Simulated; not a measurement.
## Run report: C$_{2}$H$_{6}$O, single-point calculation

- system: C$_{2}$H$_{6}$O
- method: RHF-MP2, frozen core/def2-QZVPPD

The geometry is one partner of a complex, in the basis of both. The input adds 1 ghost centres (basis functions without nuclei or electrons, not drawn) at the places of a partner molecule, so the energy is that in the basis of the pair. The geometry comes from this level: PBE0-D4/def2-TZVP.

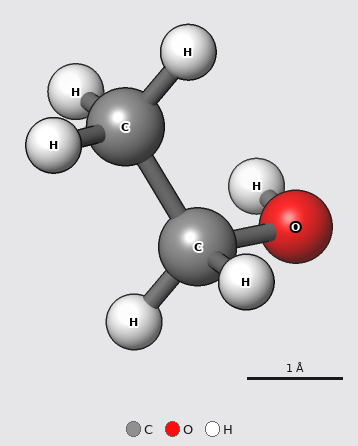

Figure 1. The structure (ball-and-stick view, seen at a tilt).

Results in brief

- outcome: converged
- total energy: −4212.3047 eV
- mean-field energy: −4194.7841 eV
- SCF solution under orbital rotations: stable
- hardware: 4 threads of Arm Neoverse V1, 23 GiB of memory available, shared host
- wall time: 22 s (CPU time 83 s)
- peak memory: 2.1 GiB

Input file
```yaml
crystal:
  periodic: [false, false, false]
  atoms:
    - {symbol: C, position_ang: [0.392349, -0.299381, 1.151717]}
    - {symbol: C, position_ang: [-0.519295, -0.208109, -0.043329]}
    - {symbol: O, position_ang: [-0.023329, 0.711786, -1.037021]}
    - {symbol: H, position_ang: [-0.004201, -1.021056, 1.868729]}
    - {symbol: H, position_ang: [0.466125, 0.662665, 1.666651]}
    - {symbol: H, position_ang: [1.395566, -0.618944, 0.863766]}
    - {symbol: H, position_ang: [-1.529059, 0.094666, 0.249465]}
    - {symbol: H, position_ang: [-0.596952, -1.173469, -0.549382]}
    - {symbol: H, position_ang: [0.153629, 1.544941, -0.588276]}
basis:
  gaussian:
    orbitals: "def2-QZVPPD.json"
    ghost_atoms:
      - {symbol: K, position_ang: [0.265167, 0.306901, -3.582220]}
correlation: {method: mp2}
```

Run as:
```bash
dft run in.yaml --threads 4 --pin off --events-out ev --progress --plain --max-ram 9574MiB
```

What the program printed
```
Functional definition: HF
  name "HF"
  cite "Fock, Z. Phys. 61, 126 (1930) doi:10.1007/BF01340294"
  parent pbe
  exchange = exact_x
  correlation = 0
2674 factors; integrals over basis functions are off by at most 8.5e-4 eV
mean field evaluation 1: about -4191.8025 eV, gradient 3.7e1 eV
mean field evaluation 2: about -4191.8027 eV, gradient 3.7e1 eV
mean field evaluation 4: about -4194.7436 eV, gradient 3.7e0 eV
mean field evaluation 8: about -4194.7841 eV, gradient 1.9e-4 eV
mean field -4194.78407090 eV, -154.1554712790 hartree, gradient 1.9e-6 eV, S^2 0.000000; 0 other end points of the search recorded, 0 dependent functions left out
3 core orbitals not correlated: weight in the atoms' cores, before any rotation towards them, 1.000 or more for the frozen orbitals, at most 0.000 for the correlated occupied ones
reference -4194.78407090 eV, -154.1554712790 hartree; 10, 10 occupied and 447, 447 virtual orbitals, 2674 factors
second order -17.52060142 eV of doubles, -0.00000000 eV of singles
Total energy: -4212.30467232 eV, -154.7993415052 hartree
```
